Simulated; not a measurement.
# Neighbours in Na₂Te, shell by shell

Na₂Te in the cubic space group Fm3̄m, with a = 7.331 Å. Cell and atoms were relaxed with PBE.

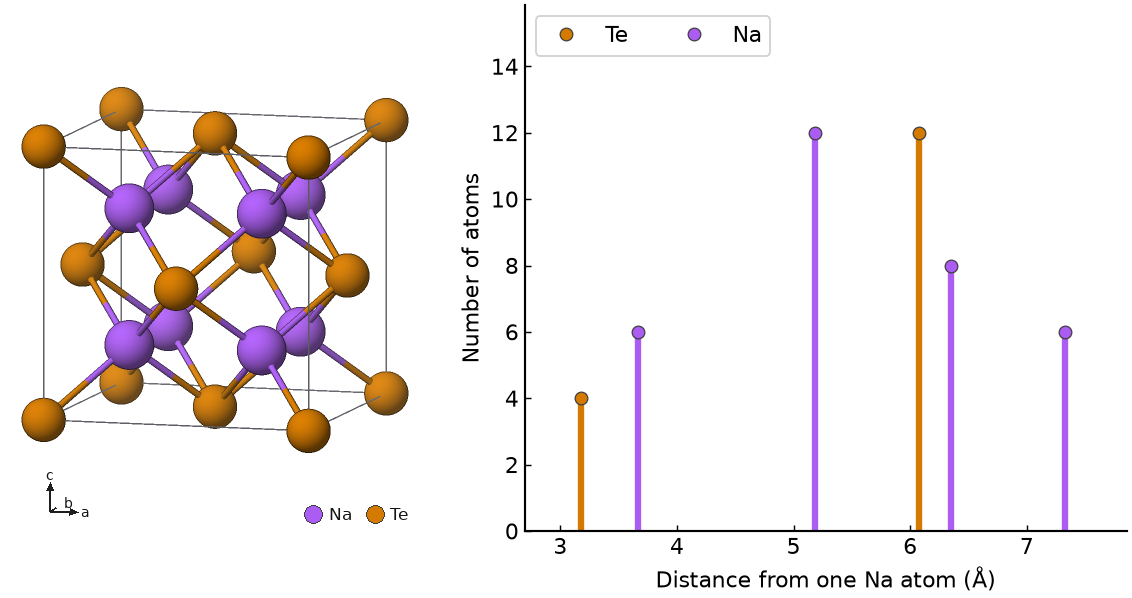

Counting outward from one Na, the atoms come in shells: 4 Te at 3.17 Å, 6 Na at 3.67 Å, 12 Na at 5.18 Å and 12 Te at 6.08 Å. These are the distances at which a pair distribution function of the crystal peaks. The nearest other Na atoms lie 3.67 Å away, 1.15 times as far as the first shell.

| distance (Å) | element | atoms |
| --- | --- | --- |
| 3.175 | Te | 4 |
| 3.666 | Na | 6 |
| 5.184 | Na | 12 |
| 6.079 | Te | 12 |
| 6.349 | Na | 8 |
| 7.331 | Na | 6 |

Cost of the run (cell relaxation, PBE, Na2Te, 3 atoms, k-mesh 8×8×8, cutoff 420 eV): 3.2 s of wall time on 4 threads of Arm Neoverse V1, shared host.
